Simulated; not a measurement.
# How the atoms sit in NbCu₃Te₄

NbCu₃Te₄, cubic, space group P4̄3m (No. 215), with a = 5.857 Å. Cell and atoms were relaxed with PBEsol.

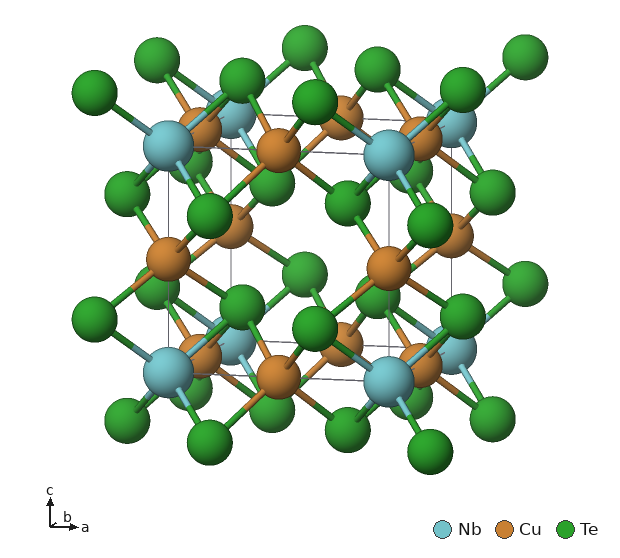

Atoms beyond the cell are drawn where they complete the neighbours of those inside.

Around each Nb lie four Te, at the corners of a regular tetrahedron, 2.65 Å away. Each Cu has four Te neighbours, 2.58 Å away, at the corners of a tetrahedron. No two NbTe₄ tetrahedra have an atom in common. The CuTe₄ tetrahedra share corners with one another. Each Te is bound to three Cu and one Nb. The bonds link all atoms into one three-dimensional net.

The conventional cell holds 1 formula unit in 200.9 Å³, which makes a density of 6.56 g/cm³. Whether NbCu₃Te₄ takes this structure at room conditions isn't tested here.

The run (cell relaxation, PBEsol, NbCu3Te4, 8 atoms, k-mesh 5×5×5, cutoff 420 eV) took 58 s on 1 thread of Intel Xeon 6975P-C (Granite Rapids), shared host.
